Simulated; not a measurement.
# A series of single points on TiAl

System: TiAl (2 atoms in the cell).
Method: DFT LDA, scalar-relativistic, plane waves, PAW, no spin polarisation.

The 6 runs differ only in the geometry, by a shift of atoms along one path in a fixed cell. The shift s is measured from run 4: Al2 moves along the Cartesian direction (0.00, −1.00, 0.00), and Ti1 with it in fixed proportion. The structure derives from a Materials Project entry.

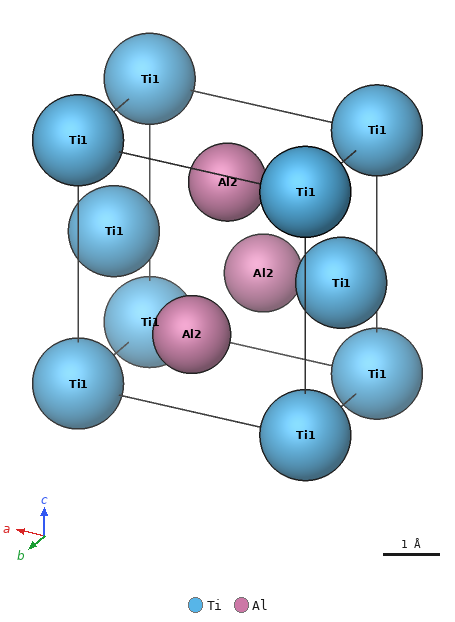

Figure 1. The structure of run 4 (spheres-only view of the cell 2 times as large as that of the calculation, set on its symmetry axes, seen at an oblique angle; atoms are numbered from 1 in the order of the input).

### Input of run 4
```yaml
crystal:
  lattice:
    - [2.8119099887, 0.0, 0.0]
    - [-1.4059549943, 2.4351854834, 0.0]
    - [0.0, 0.0, 4.5908878731]
  atoms:
    - { symbol: Ti, position: [0.0092588798, 0.0185177595, 0.0] }
    - { symbol: Al, position: [0.3169074798, 0.6338149597, 0.5] }
basis:
  ecutwfc: 520.0
kpoints:
  mp_grid: { grid: [18, 18, 10] }
hamiltonian:
  xc: lda
scf:
  occupations: { method: gaussian, width: 0.15 }
output:
  forces: true
  stress: true
  eigenvalues: true
```

Command:
```bash
dft run input.yaml --threads 1 --pin off --max-ram 2048MiB --backend cpu --events-out ev --progress --plain --runs-dir out
```

Lattice vectors (Å) and fractional positions of run 4:
```
   2.811910    0.000000    0.000000
  -1.405955    2.435185    0.000000
   0.000000    0.000000    4.590888
Ti  0.009259  0.018518  0.000000
Al  0.316907  0.633815  0.500000
```

Run 3 differs from it as follows:
```diff
-    - { symbol: Ti, position: [0.0092588798, 0.0185177595, 0.0] }
-    - { symbol: Al, position: [0.3169074798, 0.6338149597, 0.5] }
+    - { symbol: Ti, position: [-0.0092588798, -0.0185177595, 0.0] }
+    - { symbol: Al, position: [0.3497591868, 0.6995183737, 0.5] }
```

### Results, with one run withheld

| run | shift s of Al2 (Å) | free energy per atom, from the lowest run given (meV) | pressure (GPa) | force along the path (eV/Å) |
| --- | --- | --- | --- | --- |
| 1 | −0.3200 | 40.57 | 0.90 | 0.612 |
| 2 | −0.2400 | 16.81 | 0.48 | 0.553 |
| 3 | −0.1600 | ? | ? | ? |
| 4 | 0.0000 | 0.00 | 0.18 | −0.479 |
| 5 | 0.0800 | 30.38 | 0.70 | −1.052 |
| 6 | 0.1600 | 84.78 | 1.60 | −1.670 |

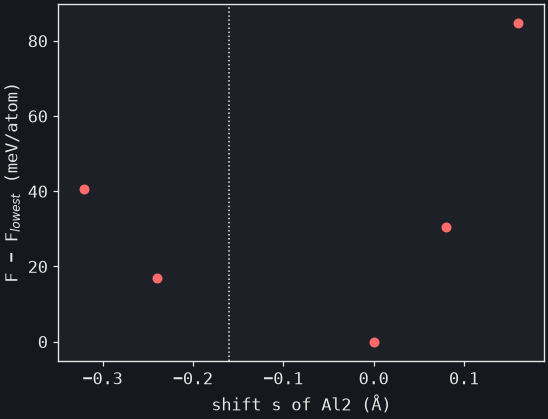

Figure 2. Free energy per atom of the runs given; the dotted line marks run 3.

Estimate the energy of run 3 from the others.

A cubic polynomial in the coordinate, fitted to the 5 runs given, misses them by at most 0.49 meV per atom. With x = s + 0.0640, it reads F = −8.0281 + 41.411 x + 1311.8 x² + 1590.6 x³ (meV per atom). At run 3 it gives −1.32 meV per atom, and the run itself gives −1.73. The slope of the fit gives a force −dF/ds of 0.333 eV/Å along the path (summed over the atoms that move), and the printed forces give 0.349 eV/Å. The fit has its minimum at s = −0.0803 Å.

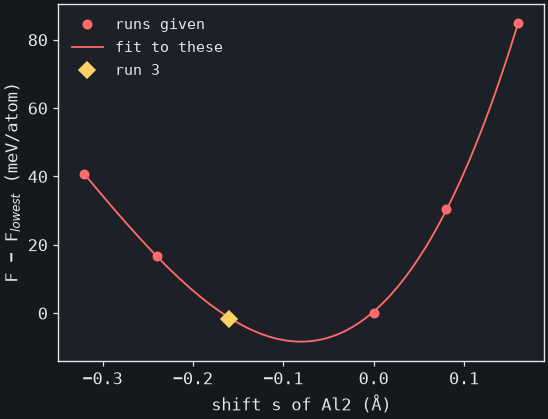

Figure 3. The fit and the withheld run.

### Output, shortened to warnings, some set-up lines, iterations and results (run 3)
```
Basis set: ecut = 520 eV, 833 PW (Γ)
Symmetry: 4 space group operations
k-points: 546 of 3240 (time reversal used)
Initial density: superposition of atomic densities (neutral atoms: chi_scale 0, normalization atom), corrected by the library's trained network
[...]
SCF iter   1: F=—  HF=-2963.693650 eV  |F-HF|=—  |Δ(HF+E_count)|=         —  Δρ=7.77e-3  dr2=2.12e-2  ethr=1.77e-3  ⟨swp⟩=5.0  Hψ=33273  notcnv=0
SCF iter   2: F=—  HF=-2963.691000 eV  |F-HF|=—  |Δ(HF+E_count)|=   2.65e-3  Δρ=4.68e-3  dr2=9.93e-3  ethr=1.41e-4  ⟨swp⟩=1.0  Hψ=10920  notcnv=0
SCF iter   3: F=—  HF=-2963.689217 eV  |F-HF|=—  |Δ(HF+E_count)|=   1.78e-3  Δρ=8.74e-4  dr2=4.92e-4  ethr=6.62e-5  ⟨swp⟩=2.0  Hψ=7819  notcnv=0
SCF iter   4: F=—  HF=-2963.689085 eV  |F-HF|=—  |Δ(HF+E_count)|=   1.32e-4  Δρ=2.12e-4  dr2=1.11e-5  ethr=3.28e-6  ⟨swp⟩=2.3  Hψ=8970  notcnv=0
SCF iter   5: F=—  HF=-2963.689084 eV  |F-HF|=—  |Δ(HF+E_count)|=   1.64e-6  Δρ=3.29e-5  dr2=2.34e-7  ethr=7.42e-8  ⟨swp⟩=2.5  Hψ=10443  notcnv=0
SCF iter   6: F=-2963.689084 eV  HF=-2963.689084 eV  |F-HF|=1.64e-11  |Δ(HF+E_count)|=   1.83e-9  Δρ=4.10e-6  dr2=3.00e-9  ethr=6.67e-10  ⟨swp⟩=4.9  Hψ=24200  notcnv=0
SCF 1 converged in 6 iterations: F = -2963.689084 eV  dr2 = 3.00e-9
SCF converged after 6 iterations
Free energy (F): -2963.689084 eV
Harris-Foulkes:  -2963.689084 eV  (|F-HF|=1.64e-11)
Internal energy: -2963.662205 eV  (E = F + TS)
E sigma→0 (E₀):  -2963.675644 eV
Entropy (-TS):   -0.026879 eV (-13.439 meV/atom)
Fermi energy:    10.960766 eV
--- Per-component energies (eV) ---
  E_band       = -158.883338
  E_kinetic    = 297.734842
  E_local      = -1135.385408  (includes V_loc(G=0)·N_el)
  E_nonlocal   = 23.514092
  E_hartree    = 491.813670
  E_xc         = -136.957491
  E_vxc        = -152.159358  (∫ρ·V_xc dr)
  E_paw        = -1442.747992  (= ΣΔE_a)
  E_vpaw       = -176.214410  (= ΣTr[D̂ρ^β])
  E_aug_tail   = 0.000056  (compensation charges beyond the density's cutoff)
  E_ewald      = -1062.015640
  E_core_change = 0.381667  (= ΣΔE_core)
  E_smearing   = -0.026879  (= −TS)
  E_closure    = -0.000000  (closes the sum)
  Σ components = -2963.689084   (vs F -2963.689084, Δ=0.00e0)
--- Forces (eV/Å), atoms counted from 1 ---
  atom   1  Ti     0.00000000     0.22342808     0.00000000
  atom   2  Al    -0.00000000    -0.22343807    -0.00000000
  max |Σ_I F_I| component: 1.00e-5 eV/Å
--- Stress (GPa, compression-positive) ---
        2.273554      -0.000000      -0.000000
       -0.000000      -2.136870      -0.000000
       -0.000000      -0.000000       0.324326
  P = ⅓ Tr σ = 0.1537 GPa (1.537 kbar)
```

Cost: 6 timed runs behind this (LDA single point; inputs of 2 atoms) took 10 to 11 s of wall time each (median 11 s), on one thread of Intel Xeon 6975P-C (Granite Rapids). The hosts were shared, and the program was a development build.
